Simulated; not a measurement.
# MgW2Br4O4: a trial structure relaxed, part 2 of 3

Where does MgW2Br4O4 go from the start given, structure listed in a database for this formula (P1, No. 1)?

DFT PBE, scalar-relativistic, plane waves, PAW.

### 3 A loose first relaxation

File input.yaml:

```yaml
crystal:
  lattice:
    - [3.9021147886, 0.0, 0.0]
    - [-0.0248749817, 7.8828752342, 0.0]
    - [-0.0033797169, -0.1055897853, 9.1997250938]
  atoms:
    - { symbol: Mg, position: [0.49732287, 0.73838399, 0.84217153] }
    - { symbol: W, position: [0.0001189, 0.97489056, 0.01888108], spin: 0.33 }
    - { symbol: W, position: [0.99821063, 0.46434455, 0.00305655], spin: 0.42 }
    - { symbol: Br, position: [0.99858689, 0.94438078, 0.71439293] }
    - { symbol: Br, position: [0.00040601, 0.96042832, 0.28630398] }
    - { symbol: Br, position: [0.0044065, 0.47788528, 0.71536256] }
    - { symbol: Br, position: [0.00053848, 0.47045491, 0.27227264] }
    - { symbol: O, position: [0.49993004, 0.9357238, 0.9914471] }
    - { symbol: O, position: [0.99880525, 0.71851197, 0.97887074] }
    - { symbol: O, position: [0.49995475, 0.47606049, 0.98834434] }
    - { symbol: O, position: [0.00171967, 0.20984433, 0.00318256] }
basis:
  ecutwfc: 420
kpoints:
  mp_grid: { grid: [4, 2, 2] }
hamiltonian:
  xc: pbe
scf:
  occupations: { method: gaussian, width: 0.1 }
  lower_state_search: "off"
output:
  forces: true
  stress: true
  eigenvalues: true
  populations: true
magnetization:
  spin_polarized: true
relax:
  adjacent_minimum: "off"
  f_tol: 0.04
  max_steps: 70
  cell: { stress_tol: 0.4 }
```

The run is started by

```
dft run input.yaml --threads 1 --pin off --max-ram 2560MiB --backend cpu --events-out ev --progress --plain --runs-dir out
```

Log:

```text
Warning: RAYON_NUM_THREADS=1 ignored (pool sized by the plan → 1); use --threads N
Engine: dft, aarch64-unknown-linux-gnu
Pseudopotentials: kind: paw
Pseudopotential: Mg, paw, valence charge 10, recommended cutoff 420 eV (normal), Mg.paw
Pseudopotential: W, paw, valence charge 14, recommended cutoff 420 eV (normal), W.paw
Pseudopotential: Br, paw, valence charge 7, recommended cutoff 420 eV (normal), Br.paw
Pseudopotential: O, paw, valence charge 6, recommended cutoff 420 eV (normal), O.paw
Functional definition: PBE
  parameter kappa = 0.804
  parameter beta = 0.06672455060314922
  exchange = pbe_x(kappa = kappa, mu = beta*pi^2/3)
  correlation = pbe_c(beta = beta)
Crystal: 11 atoms, lattice volume = 282.982 Å³
Basis set: ecut = 420 eV, 5545 PW (Γ), exchange–correlation on 54×108×128 points (8 copies of the dense FFT grid, shifted against one another)
Bands: 57, of which v1, the nominal top of the filled ones, is band 45 counted from 1 (44 counted from 0)
Symmetry: 1 space group operations
Space group: P1 (ITA 1), of the structure as read, at distance tolerance 6.6e-5 Å
Magnetic group: BNS 1.1 (UNI 1), of the structure as read, at distance tolerance 6.6e-5 Å
k-points: 12 of 16 (time reversal used)
Non-local potential: Mg, projectors of the file, l = 0: 3, l = 1: 2, l = 2: 1
Non-local potential: W, projectors of the file, l = 0: 3, l = 1: 2, l = 2: 2, l = 3: 1
Non-local potential: Br, projectors of the file, l = 0: 2, l = 1: 2, l = 2: 2
Non-local potential: O, projectors of the file, l = 0: 2, l = 1: 2, l = 2: 1
PAW form: soft (Blöchl's): semilocal exchange-correlation on the pseudo side does not see the compensation charge
PAW one-centre angular grid: Mg, 110 points (default); XC on 64 Gauss nodes
PAW one-centre angular grid: W, 590 points (default); XC on 64 Gauss nodes
PAW one-centre angular grid: Br, 110 points (default); XC on 64 Gauss nodes
PAW one-centre angular grid: O, 110 points (default); XC on 64 Gauss nodes
Initial density: superposition of atomic densities (chi_scale 0.1, normalization cell, long waves kept (reshape's long-wave potential 0.54 eV rms))
Starting moments: Σ|m| = 0.75 μB on 2 of 11 sites
Initial wavefunctions: pseudopotential atomic-orbital guess
Functional: x = pbe(κ = 0.804, μ = 0.2195149727645171), c = pbe(β = 0.06672455060314922)
SCF iter   1: F=—  HF=-36104.461644 eV  |F-HF|=—  |Δ(HF+E_count)|=         —  Δρ=2.53e-2 (↑2.53e-2 ↓2.45e-2)  dr2=1.07e1  dr2_m=4.58e-2  M=0.803 μB ∫|m|=0.843 μB  β_m=0.30  ethr=3.10e-3  ⟨swp⟩=9.1  Hψ=6298  notcnv=0
preconditioner: auto → none  [metal: Δε(μ)=0.000 eV  Ē_g=9.154 eV  σ=0.100 eV  W_gap=0.00  n_scr=56 (ndim 8)  ℏωp=16.8 eV  f_vac=0.211  D(μ)=10.68/eV (n_scr^D=86)  sad-step TF]
SCF iter   2: F=—  HF=-36103.056902 eV  |F-HF|=—  |Δ(HF+E_count)|=    1.40e0  Δρ=1.52e-2 (↑1.47e-2 ↓1.52e-2)  dr2=4.54e0  dr2_m=3.39e-2  M=1.068 μB ∫|m|=1.112 μB  β_m=0.30  ethr=3.10e-3  ⟨swp⟩=2.1  Hψ=2392  notcnv=0  defer=89
SCF iter   3: F=—  HF=-36102.288182 eV  |F-HF|=—  |Δ(HF+E_count)|=   7.69e-1  Δρ=1.40e-2 (↑1.40e-2 ↓1.11e-2)  dr2=3.90e0  dr2_m=5.80e-2  M=1.066 μB ∫|m|=1.128 μB  β_m=0.30  ethr=3.10e-3  ⟨swp⟩=3.1  Hψ=2626  notcnv=0  defer=92
SCF iter   4: F=—  HF=-36102.805419 eV  |F-HF|=—  |Δ(HF+E_count)|=   5.17e-1  Δρ=1.76e-2 (↑1.76e-2 ↓1.46e-2)  dr2=9.75e0  dr2_m=4.45e-2  M=0.397 μB ∫|m|=0.518 μB  β_m=0.30  ethr=3.10e-3  ⟨swp⟩=2.8  Hψ=2196  notcnv=0  defer=83
SCF iter   5: F=—  HF=-36102.045568 eV  |F-HF|=—  |Δ(HF+E_count)|=   7.60e-1  Δρ=6.36e-3 (↑6.36e-3 ↓5.06e-3)  dr2=3.87e-1  dr2_m=2.88e-2  M=1.183 μB ∫|m|=1.243 μB  β_m=1.00  ethr=3.10e-3  ⟨swp⟩=2.5  Hψ=1765  notcnv=0  defer=88
SCF iter   6: F=—  HF=-36102.069927 eV  |F-HF|=—  |Δ(HF+E_count)|=   2.44e-2  Δρ=3.31e-3 (↑3.24e-3 ↓3.31e-3)  dr2=5.85e-2  dr2_m=1.51e-2  M=1.488 μB ∫|m|=1.582 μB  β_m=1.00  ethr=4.30e-4  ⟨swp⟩=2.0  Hψ=2162  notcnv=0  defer=89
SCF iter   7: F=—  HF=-36102.092510 eV  |F-HF|=—  |Δ(HF+E_count)|=   2.26e-2  Δρ=1.63e-3 (↑1.62e-3 ↓1.63e-3)  dr2=1.34e-2  dr2_m=3.77e-3  M=1.615 μB ∫|m|=1.756 μB  β_m=1.00  ethr=6.50e-5  ⟨swp⟩=2.1  Hψ=2260  notcnv=0  defer=87
SCF iter   8: F=—  HF=-36102.098321 eV  |F-HF|=—  |Δ(HF+E_count)|=   5.81e-3  Δρ=1.19e-3 (↑1.19e-3 ↓1.00e-3)  dr2=2.88e-3  dr2_m=1.96e-3  M=1.677 μB ∫|m|=1.847 μB  β_m=0.30  ethr=1.48e-5  ⟨swp⟩=2.0  Hψ=2116  notcnv=0  defer=87
Mixer restart at iter 8: flushing history
spin-set hold released at iteration 8 (site moments contracting): the magnetisation degrees of freedom join the quasi-Newton model from the next iteration; the mixer history was flushed
SCF iter   9: F=—  HF=-36102.101061 eV  |F-HF|=—  |Δ(HF+E_count)|=   2.74e-3  Δρ=9.26e-4 (↑7.85e-4 ↓9.26e-4)  dr2=6.33e-3  dr2_m=1.06e-3  M=1.692 μB ∫|m|=1.869 μB  β_m=0.42  ethr=3.20e-6  ⟨swp⟩=2.3  Hψ=2039  notcnv=0  defer=87
SCF iter  10: F=—  HF=-36102.112164 eV  |F-HF|=—  |Δ(HF+E_count)|=   1.11e-2  Δρ=3.79e-3 (↑3.79e-3 ↓6.02e-4)  dr2=1.71e-1  dr2_m=8.46e-3  M=1.683 μB ∫|m|=1.868 μB  β_m=0.10  ethr=3.20e-6  ⟨swp⟩=2.3  Hψ=2232  notcnv=0  defer=87  recentre
SCF iter  11: F=—  HF=-36102.102892 eV  |F-HF|=—  |Δ(HF+E_count)|=   9.27e-3  Δρ=6.89e-4 (↑6.89e-4 ↓6.89e-4)  dr2=4.26e-4  dr2_m=1.01e-3  M=1.706 μB ∫|m|=1.891 μB  β_m=0.13  ethr=3.20e-6  ⟨swp⟩=2.0  Hψ=1978  notcnv=0  defer=87
SCF iter  12: F=—  HF=-36102.104705 eV  |F-HF|=—  |Δ(HF+E_count)|=   1.81e-3  Δρ=4.89e-4 (↑4.89e-4 ↓4.26e-4)  dr2=1.01e-4  dr2_m=5.12e-4  M=1.723 μB ∫|m|=1.920 μB  β_m=0.30  ethr=4.73e-7  ⟨swp⟩=2.2  Hψ=2381  notcnv=0  defer=87
SCF iter  13: F=—  HF=-36102.105406 eV  |F-HF|=—  |Δ(HF+E_count)|=   7.01e-4  Δρ=2.17e-4 (↑2.17e-4 ↓2.11e-4)  dr2=1.49e-4  dr2_m=9.65e-5  M=1.735 μB ∫|m|=1.944 μB  β_m=0.27  ethr=1.13e-7  ⟨swp⟩=3.0  Hψ=2604  notcnv=0  defer=87
SCF iter  14: F=—  HF=-36102.105494 eV  |F-HF|=—  |Δ(HF+E_count)|=   8.79e-5  Δρ=1.06e-4 (↑1.06e-4 ↓8.43e-5)  dr2=1.65e-5  dr2_m=1.97e-5  M=1.738 μB ∫|m|=1.952 μB  β_m=0.45  ethr=1.13e-7  ⟨swp⟩=2.0  Hψ=2293  notcnv=0  defer=87
SCF iter  15: F=—  HF=-36102.105703 eV  |F-HF|=—  |Δ(HF+E_count)|=   2.10e-4  Δρ=6.50e-5 (↑6.50e-5 ↓3.84e-5)  dr2=2.74e-5  dr2_m=4.70e-6  M=1.739 μB ∫|m|=1.955 μB  β_m=0.49  ethr=1.83e-8  ⟨swp⟩=2.8  Hψ=2499  notcnv=0  defer=87
SCF iter  16: F=—  HF=-36102.105710 eV  |F-HF|=—  |Δ(HF+E_count)|=   6.24e-6  Δρ=4.06e-5 (↑4.06e-5 ↓3.82e-5)  dr2=2.45e-5  dr2_m=1.27e-6  M=1.740 μB ∫|m|=1.956 μB  β_m=0.40  ethr=1.83e-8  ⟨swp⟩=2.0  Hψ=2003  notcnv=0  defer=87
SCF iter  17: F=—  HF=-36102.105707 eV  |F-HF|=—  |Δ(HF+E_count)|=   2.83e-6  Δρ=1.56e-5 (↑1.56e-5 ↓1.27e-5)  dr2=6.17e-7  dr2_m=4.36e-7  M=1.740 μB ∫|m|=1.956 μB  β_m=0.44  ethr=1.83e-8  ⟨swp⟩=2.0  Hψ=1932  notcnv=0  defer=87
SCF iter  18: F=—  HF=-36102.105707 eV  |F-HF|=—  |Δ(HF+E_count)|=   2.27e-7  Δρ=9.00e-6 (↑9.00e-6 ↓8.00e-6)  dr2=1.94e-7  dr2_m=1.54e-7  M=1.740 μB ∫|m|=1.956 μB  β_m=0.48  ethr=6.86e-10  ⟨swp⟩=2.2  Hψ=2100  notcnv=0  defer=87
SCF iter  19: F=—  HF=-36102.105707 eV  |F-HF|=—  |Δ(HF+E_count)|=   2.03e-7  Δρ=1.55e-5 (↑1.55e-5 ↓5.41e-6)  dr2=2.59e-6  dr2_m=1.84e-7  M=1.740 μB ∫|m|=1.956 μB  β_m=0.37  ethr=1.11e-10  ⟨swp⟩=16.0  Hψ=6558  notcnv=0  recentre
iter 20 did not close the SCF: its close was put off for a magnetic moment that had not settled (scf_convergence_deferred on its scf_iter line)
SCF iter  20: F=-36102.105707 eV  HF=-36102.105707 eV  |F-HF|=9.75e-9  |Δ(HF+E_count)|=   9.67e-8  Δρ=3.20e-6 (↑3.20e-6 ↓2.84e-6)  dr2=3.03e-8  dr2_m=1.88e-8  M=1.740 μB ∫|m|=1.956 μB  β_m=0.40  ethr=1.11e-10  ⟨swp⟩=3.1  Hψ=5084  notcnv=0
iter 21 did not close the SCF: its close was put off for a magnetic moment that had not settled (scf_convergence_deferred on its scf_iter line)
SCF iter  21: F=-36102.105707 eV  HF=-36102.105707 eV  |F-HF|=2.47e-9  |Δ(HF+E_count)|=   1.65e-8  Δρ=1.64e-6 (↑1.64e-6 ↓1.14e-6)  dr2=6.18e-9  dr2_m=3.37e-9  M=1.740 μB ∫|m|=1.956 μB  β_m=0.44  ethr=3.37e-11  ⟨swp⟩=2.3  Hψ=4386  notcnv=0
iter 22 did not close the SCF: its close was put off for a magnetic moment that had not settled (scf_convergence_deferred on its scf_iter line)
SCF iter  22: F=-36102.105707 eV  HF=-36102.105707 eV  |F-HF|=7.23e-9  |Δ(HF+E_count)|=   1.84e-9  Δρ=1.19e-6 (↑1.19e-6 ↓1.03e-6)  dr2=9.47e-9  dr2_m=1.96e-9  M=1.740 μB ∫|m|=1.956 μB  β_m=0.43  ethr=6.87e-12  ⟨swp⟩=1.9  Hψ=3565  notcnv=0
SCF iter  23: F=-36102.105707 eV  HF=-36102.105707 eV  |F-HF|=1.22e-9  |Δ(HF+E_count)|=  5.46e-10  Δρ=6.83e-7 (↑6.83e-7 ↓3.89e-7)  dr2=1.78e-9  dr2_m=5.78e-10  M=1.740 μB ∫|m|=1.956 μB  ethr=6.87e-12  ⟨swp⟩=1.5  Hψ=3352  notcnv=0
SCF 1 converged in 23 iterations: F = -36102.105707 eV  dr2 = 1.78e-9
relax step   1: F+E_penalty+E_count = -36102.10570712 eV  Δ(F+E_penalty+E_count) = +0.000e0 eV  max|allowed force component| = 9.764e-1 eV/Å  Δτ_max = 0.0000 Å  P = -3.405 GPa  Ω = 282.982 Å³  (23 SCF iters, dr2 threshold 1.00e-7 eV, accepted)
[... from here on, the SCF cycles and remarks between the steps are left out ...]
relax step   2: F+E_penalty+E_count = -36102.32831174 eV  Δ(F+E_penalty+E_count) = -2.226e-1 eV  max|allowed force component| = 9.193e-1 eV/Å  Δτ_max = 0.1532 Å  P = +1.026 GPa  Ω = 276.500 Å³  energy of the carried Pulay correction = +7.357e-3 eV  (16 SCF iters, dr2 threshold 1.10e-6 eV, accepted)
relax step   3: F+E_penalty+E_count = -36102.40113446 eV  Δ(F+E_penalty+E_count) = -7.282e-2 eV  max|allowed force component| = 4.792e-1 eV/Å  Δτ_max = 0.0426 Å  P = +0.353 GPa  Ω = 276.623 Å³  energy of the carried Pulay correction = +7.216e-3 eV  (16 SCF iters, dr2 threshold 1.10e-6 eV, accepted)
relax step   4: F+E_penalty+E_count = -36102.32327954 eV  Δ(F+E_penalty+E_count) = +7.785e-2 eV  max|allowed force component| = 7.498e-1 eV/Å  Δτ_max = 0.1918 Å  P = -0.754 GPa  Ω = 283.635 Å³  energy of the carried Pulay correction = -7.315e-4 eV  (11 SCF iters, dr2 threshold 1.10e-6 eV, rejected (line search))
relax step   5: F+E_penalty+E_count = -36102.47658971 eV  Δ(F+E_penalty+E_count) = -7.546e-2 eV  max|allowed force component| = 4.177e-1 eV/Å  Δτ_max = 0.0935 Å  P = -0.340 GPa  Ω = 278.734 Å³  energy of the carried Pulay correction = +4.803e-3 eV  (20 SCF iters, accepted)
relax step   6: F+E_penalty+E_count = -36102.49584016 eV  Δ(F+E_penalty+E_count) = -1.925e-2 eV  max|allowed force component| = 3.169e-1 eV/Å  Δτ_max = 0.0479 Å  P = -0.021 GPa  Ω = 278.211 Å³  energy of the carried Pulay correction = +5.398e-3 eV  (15 SCF iters, dr2 threshold 1.10e-6 eV, accepted)
relax step   7: F+E_penalty+E_count = -36102.49717226 eV  Δ(F+E_penalty+E_count) = -1.332e-3 eV  max|allowed force component| = 2.416e-1 eV/Å  Δτ_max = 0.0195 Å  P = +0.101 GPa  Ω = 278.397 Å³  energy of the carried Pulay correction = +5.187e-3 eV  (12 SCF iters, dr2 threshold 1.10e-6 eV, accepted)
relax step   8: F+E_penalty+E_count = -36102.49841048 eV  Δ(F+E_penalty+E_count) = -1.238e-3 eV  max|allowed force component| = 2.080e-2 eV/Å  Δτ_max = 0.0160 Å  P = +0.015 GPa  Ω = 278.771 Å³  energy of the carried Pulay correction = +4.761e-3 eV  (11 SCF iters, dr2 threshold 1.10e-6 eV, accepted)
relax step   9: F+E_penalty+E_count = -36102.49603352 eV  Δ(F+E_penalty+E_count) = +2.377e-3 eV  max|allowed force component| = 2.119e-2 eV/Å  Δτ_max = 0.0000 Å  P = -0.002 GPa  Ω = 278.771 Å³  stress off target by 3.24e-2 GPa  SCF on the basis re-selected at this cell (its energy is not comparable with the rows above)  (7 SCF iters)
basis re-selected at this cell: Δ(F+E_penalty+E_count) = +2.377e-3 eV, ΔP = -0.017 GPa vs the last step (what re-selecting the basis moved, of the pressure what is left beyond the Pulay correction that the steps carried, after the strain that the cell walked since its last selection, with what the two solves' SCF thresholds leave and, on support functions, any second-order correction that the steps lacked; it is no measure of the basis error at this ecutwfc). This SCF's stress stands 3.24e-2 GPa from its target on what of the cell is left free (relax.cell.stress_tol is 4.00e-1 GPa) and its largest allowed force component is 2.12e-2 eV/Å (relax.f_tol is 4.00e-2 eV/Å): within both
SCF converged after 7 iterations
Magnetization: 1.4045 μB (45.7022 up, 44.2978 down)
Absolute magnetization: 1.6345 μB (∫|ρ↑−ρ↓|, with the PAW one-centre terms)
Spin contamination: 0.0060 ħ² per cell (⟨S²⟩ above its minimum at these occupations)
Per-site moments (μB) at R_I (Å): [(0.00012057033731957342, 0.9326167479126672), (0.24299878363030272, 0.7748170445918497), (0.24480891521202996, 0.7748724990722651), (0.012809099549793751, 1.110908069895567), (0.09306573849949216, 1.0134093070267807), (0.01293361875078, 1.1105436998200966), (0.0934473116757341, 1.0134951466397948), (-0.019235897919863583, 0.7903249900227762), (0.06369395469500207, 0.8403366667816627), (-0.01938506797172493, 0.7903397605619893), (-0.03674034500938591, 0.7748170445918497)]
Free energy (F): -36102.496034 eV
Harris-Foulkes:  -36102.496033 eV  (|F-HF|=4.70e-8)
Internal energy: -36102.481474 eV  (E = F + TS)
E sigma→0 (E₀):  -36102.488754 eV
Entropy (-TS):   -0.014559 eV (-1.324 meV/atom)
Fermi energy:    4.337843 eV
--- Per-component energies (eV) ---
  E_band       = -1320.656392
  E_kinetic    = 2201.977659
  E_local      = -14342.357566  (includes V_loc(G=0)·N_el)
  E_nonlocal   = 566.985682
  E_hartree    = 6008.871645
  E_xc         = -1909.499515
  E_vxc        = -1296.973009  (∫ρ·V_xc dr)
  E_paw        = -27036.530235  (= ΣΔE_a)
  E_vpaw       = -468.039482  (= ΣTr[D̂ρ^β])
  E_aug_tail   = 0.009677  (compensation charges beyond the density's cutoff)
  E_ewald      = -1591.938822
  E_smearing   = -0.014559  (= −TS)
  E_closure    = -0.000000  (closes the sum)
  Σ components = -36102.496034   (vs F -36102.496034, Δ=0.00e0)
--- Forces (eV/Å), atoms counted from 1 ---
  atom   1  Mg     0.00089951    -0.00087473     0.01332312
  atom   2  W     -0.00067325     0.00390323     0.01669964
  atom   3  W     -0.00110719    -0.00067295     0.01625376
  atom   4  Br     0.00062705     0.00045674    -0.00158516
  atom   5  Br     0.00020203     0.00104701    -0.00766900
  atom   6  Br    -0.00007571    -0.00173079    -0.00280626
  atom   7  Br    -0.00003367    -0.00079032    -0.00845640
  atom   8  O      0.00090446     0.00021364    -0.00033764
  atom   9  O     -0.00181991    -0.00006515    -0.02119345
  atom  10  O      0.00106682     0.00179952     0.00366653
  atom  11  O      0.00000931    -0.00322953    -0.00788207
  max |Σ_I F_I| component: 5.67e-5 eV/Å
--- Stress (GPa, compression-positive) ---
       -0.032117       0.002750      -0.001202
        0.002750      -0.001010       0.000887
       -0.001202       0.000887       0.026772
  P = ⅓ Tr σ = -0.0021 GPa (-0.021 kbar)
--- Band table (eV; the first three rows and the last of 24) ---
  k-point 0 ↑: bands = ["-72.7742", "-71.8464", "-71.8459", "-39.5438", "-39.5407", "-39.4997", "-36.2502", "-36.2261", "-36.2227", "-36.1857", "-36.0002", "-35.9921", "-16.4653", "-16.2725", "-15.7271", "-14.6884", "-11.2295", "-11.0452", "-10.7350", "-10.5901", "-4.5400", "-2.3231", "-1.9618", "-1.6698", "-1.5889", "-0.9873", "-0.9544", "-0.9112", "-0.8337", "-0.7912", "-0.5903", "-0.1765", "0.2795", "0.4138", "0.5809", "1.3161", "1.3292", "1.4318", "1.4875", "1.5674", "1.6634", "2.0277", "2.0629", "2.2412", "3.1610", "4.0594", "4.0913", "4.1508", "5.7000", "5.9674", "6.2281", "6.6249", "6.8535", "7.8115", "9.2010", "9.3480", "9.6804"]
[... 3 lines left out ...]
--- Relaxed structure (8 steps of the walk, 7 accepted, 1 SCFs on fresh bases) ---
  F+E_penalty+E_count = -36102.49603352 eV   max|allowed force component| = 2.119e-2 eV/Å   (the final SCF, on the basis selected at the relaxed cell)
  cell:  # Å, volume = 278.7706 Å³
    - [3.821819843070522, 0.005470928242734507, 0.0006337609923824985]
    - [-0.013311001013113284, 7.790370239549561, 0.018641908297356808]
    - [-0.0019640417468548203, -0.08259511132495338, 9.362856650501646]
  atoms:
    - { symbol: Mg, position: [0.4999168199706493, 0.7145973328609939, 0.8467525196834994] }
    - { symbol: W, position: [-0.0001886454703801727, 0.9745659381464492, 0.006912163421866532] }
    - { symbol: W, position: [1.0002676909614494, 0.45679527007079807, 0.006721687295540816] }
    - { symbol: Br, position: [0.9983491977910849, 0.9484112734843939, 0.7199707169848425] }
    - { symbol: Br, position: [-0.0003027925691441272, 0.9584998916569081, 0.2688684978782647] }
    - { symbol: Br, position: [0.0013312814423160969, 0.4787198827668681, 0.7198863468061153] }
    - { symbol: Br, position: [0.0003784974463605081, 0.4770031605721559, 0.26869577982761833] }
    - { symbol: O, position: [0.49978889383786834, 0.960624622181926, 0.9975035565283421] }
    - { symbol: O, position: [1.00014473272057, 0.7154911873485015, 0.9759398125841318] }
    - { symbol: O, position: [0.5002696695820767, 0.4705370370976493, 0.9972535757275192] }
    - { symbol: O, position: [4.464428714897903e-5, 0.21566338381335529, 0.005781353262258355] }
--- Löwdin populations: 11 sites ---
  site symbol       q [e]    m [muB]
     0     Mg      8.4781     0.0027
     1      W     12.6467     0.5464
     2      W     12.6468     0.5504
     3     Br      7.3939     0.0155
     4     Br      7.1523     0.1408
     5     Br      7.3934     0.0157
     6     Br      7.1528     0.1414
     7      O      6.6396    -0.0260
     8      O      6.8932     0.0788
     9      O      6.6395    -0.0262
    10      O      6.5037    -0.0529
  spilling = 0.005109 (of n_electrons = 90.000000)
```

It took 8.3 min on 1 thread of Arm Neoverse V1, shared host; peak memory 0.7 GiB.

Step by step:

| step | energy from step 1 (eV/cell) | largest force component (eV/Å) | pressure (GPa) | volume (Å³) |
| --- | --- | --- | --- | --- |
| 1 | 0.0000 | 0.9764 | -3.40 | 282.98 |
| 2 | -0.2226 | 0.9193 | 1.03 | 276.50 |
| 3 | -0.2954 | 0.4792 | 0.35 | 276.62 |
| 4 | -0.2176 | 0.7498 | -0.75 | 283.64 |
| 5 | -0.3709 | 0.4177 | -0.34 | 278.73 |
| 6 | -0.3901 | 0.3169 | -0.02 | 278.21 |
| 7 | -0.3915 | 0.2416 | 0.10 | 278.40 |
| 8 | -0.3927 | 0.0208 | 0.02 | 278.77 |
| 9 | -0.3903 | 0.0212 | 0.00 | 278.77 |

Step 1 is the start. Step 9 repeats the geometry before it on a plane-wave basis chosen anew for that cell, so its energy need not be comparable with the rows above. Step 4 was tried and not accepted.

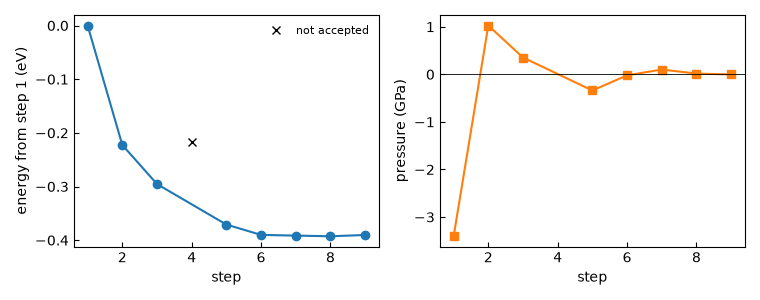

Energy and pressure along the relaxation.

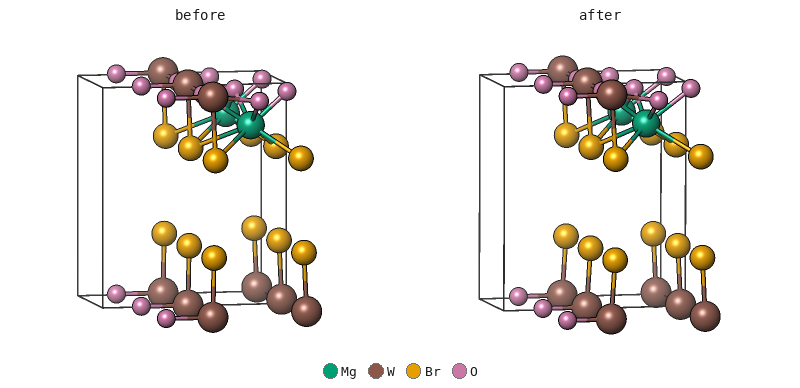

Before and after, at one scale.

|  | before | after | change |
| --- | --- | --- | --- |
| a (Å) | 3.902 | 3.822 | -2.1 % |
| b (Å) | 7.883 | 7.790 | -1.2 % |
| c (Å) | 9.200 | 9.363 | +1.8 % |
| α (°) | 90.66 | 90.37 | -0.3 % |
| β (°) | 90.02 | 90.00 | 0.0 % |
| γ (°) | 90.18 | 90.02 | -0.2 % |
| volume (Å³/atom) | 25.73 | 25.34 | -1.5 % |
| shortest distance (Å) | 1.859 | 1.878 | +1.0 % |
| space group (0.01 Å) | P1 | P1 | same |

Per atom:

| atom | moment in the atom's sphere (μB) | Löwdin electrons |
| --- | --- | --- |
| Mg1 | 0.00 | 8.48 |
| W2 | 0.24 | 12.65 |
| W3 | 0.24 | 12.65 |
| Br4 | 0.01 | 7.39 |
| Br5 | 0.09 | 7.15 |
| Br6 | 0.01 | 7.39 |
| Br7 | 0.09 | 7.15 |
| O8 | -0.02 | 6.64 |
| O9 | 0.06 | 6.89 |
| O10 | -0.02 | 6.64 |
| O11 | -0.04 | 6.50 |

The Löwdin counts miss 0.46 of the 90 electrons, which the atomic orbitals do not span, so they are no charges.

(Part 2 of 3 ends here.)
